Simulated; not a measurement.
**Run report: CdF₂, band-structure calculation**

System: CdF₂ (3 atoms in the cell).
Method: DFT PBE, scalar-relativistic, plane waves, PAW, no spin polarisation.

The structure derives from an entry of the Crystallography Open Database. Figures and captions count atoms from 1; the log counts them from 0 in places.

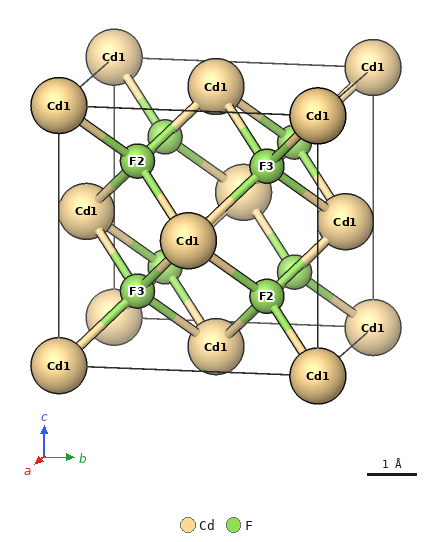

**Figure 1.** The input geometry (ball-and-stick view of the cell 4 times as large as that of the calculation, set on its symmetry axes, seen slightly off an axis; atoms are numbered from 1 in the order of the input).

Input:
```yaml
crystal:
  lattice:
    - [0.0, 2.7407380299, 2.7407380299]
    - [2.7407380299, 0.0, 2.7407380299]
    - [2.7407380299, 2.7407380299, 0.0]
  atoms:
    - { symbol: Cd, position: [0.0, 0.0, 0.0] }
    - { symbol: F, position: [0.25, 0.25, 0.25] }
    - { symbol: F, position: [0.75, 0.75, 0.75] }
basis:
  ecutwfc: 420
kpoints:
  mp_grid: { grid: [8, 8, 8] }
  band_path:
    path:
      - [[0.0, 0.0, 0.0], [0.5, 0.0, 0.5], [0.625, 0.25, 0.625]]
      - [[0.375, 0.375, 0.75], [0.0, 0.0, 0.0], [0.5, 0.5, 0.5], [0.5, 0.25, 0.75], [0.5, 0.0, 0.5]]
    npoints: 14
hamiltonian:
  xc: pbe
scf:
  occupations: { method: gaussian, width: 0.02 }
  n_extra_bands: 7
output:
  forces: true
  stress: true
  eigenvalues: true
  populations: true
  dos: { projected: true, de: 0.02, nscf_kmesh: { grid: [12, 12, 12] } }
  bader: true
  write_density: true
  write_potential: true
  elf: true
  volumetric_format: npy
```

Launch command:
```bash
dft run input.yaml --threads 1 --pin off --max-ram 2560MiB --backend cpu --events-out ev --progress --plain --runs-dir out
```

Output:
```
scf.n_extra_bands = 7 over 17 filled bands (N_el = 34.0): the run solves 24 bands
Engine: dft, x86_64-unknown-linux-gnu
Pseudopotentials: kind: paw
Pseudopotential: Cd, paw, valence charge 20, recommended cutoff 420 eV (normal), Cd.paw
Pseudopotential: F, paw, valence charge 7, recommended cutoff 420 eV (normal), F.paw
Functional definition: PBE
  parameter kappa = 0.804
  parameter beta = 0.06672455060314922
  exchange = pbe_x(kappa = kappa, mu = beta*pi^2/3)
  correlation = pbe_c(beta = beta)
Crystal: 3 atoms, lattice volume = 41.175 Å³
Basis set: ecut = 420 eV, 821 PW (Γ), exchange–correlation on 54×54×54 points (8 copies of the dense FFT grid, shifted against one another)
Bands: 24, of which v1, the nominal top of the filled ones, is band 17 counted from 1 (16 counted from 0)
Symmetry: 48 space group operations
Space group: Fm-3m (ITA 225), of the structure as read, at distance tolerance 3.5e-5 Å
k-points: 29 of 512
Non-local potential: Cd, projectors of the file, l = 0: 3, l = 1: 2, l = 2: 2, l = 3: 1
Non-local potential: F, projectors of the file, l = 0: 2, l = 1: 2, l = 2: 1
PAW form: soft (Blöchl's): semilocal exchange-correlation on the pseudo side does not see the compensation charge
PAW one-centre angular grid: Cd, 590 points (default); XC on 64 Gauss nodes
PAW one-centre angular grid: F, 110 points (default); XC on 64 Gauss nodes
Initial density: superposition of atomic densities (neutral atoms: chi_scale 0, normalization atom), corrected by the library's trained network
Initial wavefunctions: pseudopotential atomic-orbital guess
Functional: x = pbe(κ = 0.804, μ = 0.2195149727645171), c = pbe(β = 0.06672455060314922)
SCF iter   1: F=—  HF=-9872.168128 eV  |F-HF|=—  |Δ(HF+E_count)|=         —  Δρ=4.70e-4  dr2=1.60e-5  ethr=1.77e-3  ⟨swp⟩=5.2  Hψ=3029  notcnv=0
preconditioner: auto → none  [insulator: Δε(μ)=2.912 eV  Ē_g=19.489 eV  σ=0.020 eV  W_gap=1.00  n_scr=14 (ndim 8)  ℏωp=29.5 eV  f_vac=0.147  D(μ)=0.00/eV (n_scr^D=0)  ε∞_Penn≈3.3]
SCF iter   2: F=—  HF=-9872.169076 eV  |F-HF|=—  |Δ(HF+E_count)|=   9.48e-4  Δρ=2.52e-4  dr2=6.38e-6  ethr=4.71e-8  ⟨swp⟩=3.0  Hψ=1759  notcnv=0  defer=36
SCF iter   3: F=—  HF=-9872.169155 eV  |F-HF|=—  |Δ(HF+E_count)|=   7.89e-5  Δρ=1.47e-4  dr2=3.15e-6  ethr=1.88e-8  ⟨swp⟩=2.0  Hψ=1005  notcnv=0  defer=36
SCF iter   4: F=—  HF=-9872.169170 eV  |F-HF|=—  |Δ(HF+E_count)|=   1.45e-5  Δρ=3.74e-5  dr2=1.41e-7  ethr=9.26e-9  ⟨swp⟩=2.2  Hψ=974  notcnv=0  defer=36
iter 5 did not close the SCF: its close was put off for the readings that it lacked (scf_convergence_deferred on its scf_iter line)
SCF iter   5: F=-9872.169172 eV  HF=-9872.169172 eV  |F-HF|=8.12e-9  |Δ(HF+E_count)|=   1.97e-6  Δρ=7.98e-6  dr2=2.05e-8  ethr=4.15e-10  ⟨swp⟩=2.0  Hψ=1005  notcnv=0  defer=36
SCF iter   6: F=-9872.169172 eV  HF=-9872.169172 eV  |F-HF|=1.08e-9  |Δ(HF+E_count)|=   2.30e-9  Δρ=1.99e-6  dr2=4.86e-10  ethr=6.02e-11  ⟨swp⟩=8.2  Hψ=3912  notcnv=0
SCF 1 converged in 6 iterations: F = -9872.169172 eV  dr2 = 4.86e-10
  greatest PAW one-centre occupation: 1.000 electrons in one spin orbital (limit 2), on the Cd atom at site 0 (counted from 0), in its partial waves of l = 1
NSCF: frozen V_eff on 86 k-points
NSCF: frozen V_eff on 72 k-points
SCF converged after 6 iterations
Free energy (F): -9872.169172 eV
Harris-Foulkes:  -9872.169172 eV  (|F-HF|=1.08e-9)
Internal energy: -9872.169172 eV  (E = F + TS)
E sigma→0 (E₀):  -9872.169172 eV
Fermi energy:    7.140809 eV
--- Per-component energies (eV) ---
  E_band       = -505.391365
  E_kinetic    = 917.061711
  E_local      = -4338.509837  (includes V_loc(G=0)·N_el)
  E_nonlocal   = 183.928117
  E_hartree    = 1916.947419
  E_xc         = -334.807739
  E_vxc        = -424.101739  (∫ρ·V_xc dr)
  E_paw        = -4487.633238  (= ΣΔE_a)
  E_vpaw       = -677.668879  (= ΣTr[D̂ρ^β])
  E_aug_tail   = 0.004080  (compensation charges beyond the density's cutoff)
  E_ewald      = -3729.159686
  E_smearing   = -0.000000  (= −TS)
  E_closure    = -0.000000  (closes the sum)
  Σ components = -9872.169172   (vs F -9872.169172, Δ=0.00e0)
--- Forces (eV/Å), atoms counted from 1 ---
  atom   1  Cd    -0.00000000     0.00000000     0.00000000
  atom   2  F     -0.00000000    -0.00000000    -0.00000000
  atom   3  F     -0.00000000    -0.00000000     0.00000000
  max |Σ_I F_I| component: 2.31e-18 eV/Å
--- Stress (GPa, compression-positive) ---
        0.002042      -0.000000      -0.000000
       -0.000000       0.002042      -0.000000
        0.000000      -0.000000       0.002042
  P = ⅓ Tr σ = 0.0020 GPa (0.020 kbar)
--- Band table (eV; the first three rows and the last of 29) ---
  k-point 0: bands = ["-92.8172", "-53.9196", "-53.9196", "-53.9196", "-14.8438", "-13.8804", "0.2076", "0.2076", "0.2076", "1.2007", "1.2007", "4.8300", "4.8300", "4.8300", "5.1247", "5.1247", "5.1247", "8.5983", "18.1319", "18.1319", "18.1319", "22.8695", "25.2183", "25.2183"]
  k-point 1: bands = ["-92.8172", "-53.9199", "-53.9196", "-53.9196", "-14.8004", "-13.9183", "0.2586", "0.2586", "0.3513", "1.1875", "1.1875", "4.3608", "4.7127", "4.7127", "5.0536", "5.1561", "5.1561", "9.1564", "17.4276", "18.3407", "18.3407", "23.8385", "24.7897", "24.7897"]
  k-point 2: bands = ["-92.8172", "-53.9205", "-53.9197", "-53.9197", "-14.6821", "-14.0214", "0.3745", "0.3745", "0.7325", "1.1783", "1.1783", "3.6761", "4.4424", "4.4424", "4.5941", "5.2053", "5.2053", "10.4016", "16.2650", "18.8765", "18.8765", "24.1140", "24.1140", "24.6955"]
  k-point 28: bands = ["-92.8172", "-53.9208", "-53.9208", "-53.9203", "-14.3205", "-14.3205", "0.7377", "1.0099", "1.0490", "1.1440", "1.1440", "2.3697", "3.2158", "4.2632", "4.2632", "5.1802", "5.6831", "13.3432", "17.0145", "17.0145", "17.0316", "21.4612", "24.5201", "26.3685"]
--- Löwdin populations: 3 sites ---
  site symbol       q [e]
     0     Cd     18.4535
     1      F      7.7051
     2      F      7.7051
  spilling = 0.004011 (of n_electrons = 34.000000)
--- Bader charges: 3 sites ---
  site symbol  charge [e]  shift [e]
     0     Cd      1.4769     0.0024
     1      F     -0.7385     0.0012
     2      F     -0.7385     0.0012
  estimated error of the sums over rays = 8.1e-5 e
```

File bader_charges.tsv:
```
# site	symbol	x_ang	y_ang	z_ang	partial_charge_e	electrons	volume_ang3	relative_density_drop	shared_charge_e	partial_wave_shift_e
# quadrature_error_electrons = 8.1e-5
0	Cd	0.0000	0.0000	0.0000	1.47695	46.52305	14.49	-	1.47695	0.00237
1	F	1.3704	1.3704	1.3704	-0.73847	9.73847	13.29	-	-0.73847	0.00119
2	F	4.1111	4.1111	4.1111	-0.73847	9.73847	13.29	-	-0.73847	0.00119
```

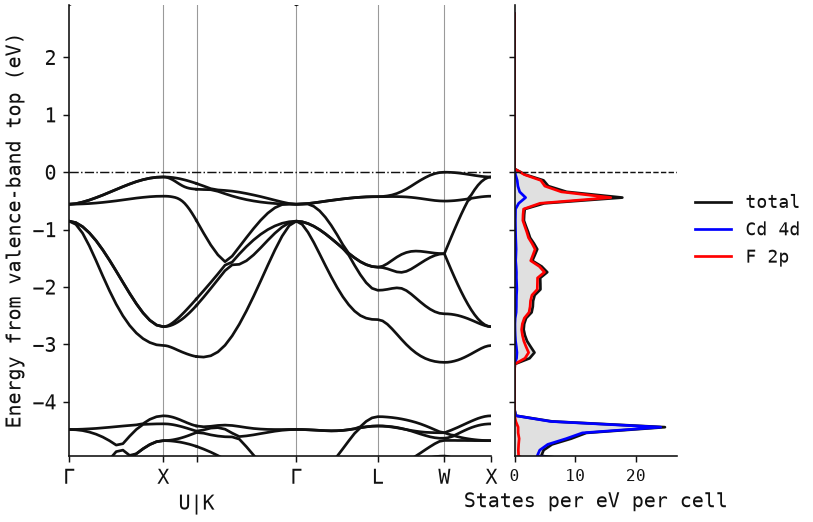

**Figure 2.** Band structure along Γ–X–U|K–Γ–L–W–X and density of states (projected on Löwdin-orthogonalised atomic shells), with energies from the valence-band top. There is a gap of 2.92 eV on this path, indirect, from W to Γ.

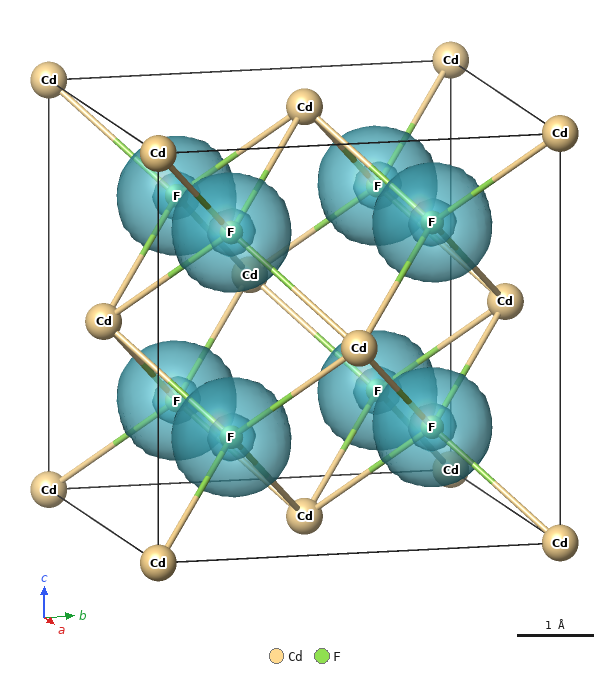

**Figure 3.** Isosurface of the electron localisation function at 0.7 (cyan), seen slightly off an axis. Core shells and regions of very low density are left out. Sticks mark near contacts. The outline is the cell set on symmetry axes. Profiles from the grid: Cd–F (2.37 Å): the ELF peaks at about 0.80 in the valence shell of F, 0.6 Å from its nucleus, and drops to about 0.05 between the two atoms, which marks a largely ionic contact. In a PAW calculation such maps are meaningful between the atoms, not at the nuclei.

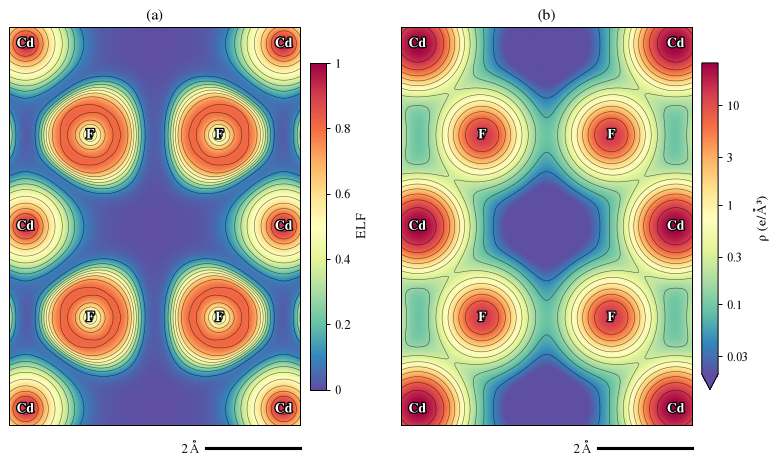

**Figure 4.** (a) ELF; (b) valence electron density on the (110) plane of the conventional cell. Atoms in the plane: Cd and F. Cd–F (2.37 Å): ρ is about 0.29 e/Å³ halfway; the ELF is about 0.05 at the midpoint (ionic bonding with no shared pair). Away from the nuclei the density in this plane falls to 0.006 e/Å³ at its lowest. The strong features right at Cd lie inside the PAW spheres (semicore, d or f shells) and say nothing about bonding.

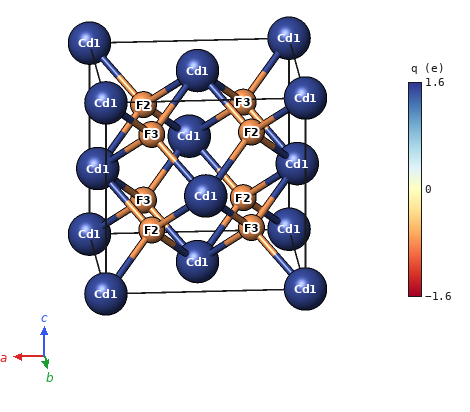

**Figure 5.** Bader charges, as the colour of each atom (ball-and-stick view of the cell 4 times as large as that of the calculation, set on its symmetry axes, seen at an oblique angle; atoms are numbered from 1 in the order of the input). By element: Cd +1.48 and F −0.74 e.

Results in brief:

| quantity | value |
| --- | --- |
| outcome | converged |
| space group (tolerance 0.01 Å) | Fm-3m (225) |
| electrons treated | 34 |
| free energy | −9872.1692 eV |
| Fermi energy | 7.141 eV |
| gap on the k-point mesh | 2.92 eV |
| gap on the band path | 2.92 eV |
| pressure | 0.00 GPa |
| largest force (length of the vector) | under 0.001 eV/Å |
| hardware | 1 thread of AMD EPYC (Zen 3), 32 GiB of memory available, shared host |
| wall time | 18 s |
| peak memory | 0.38 GiB |
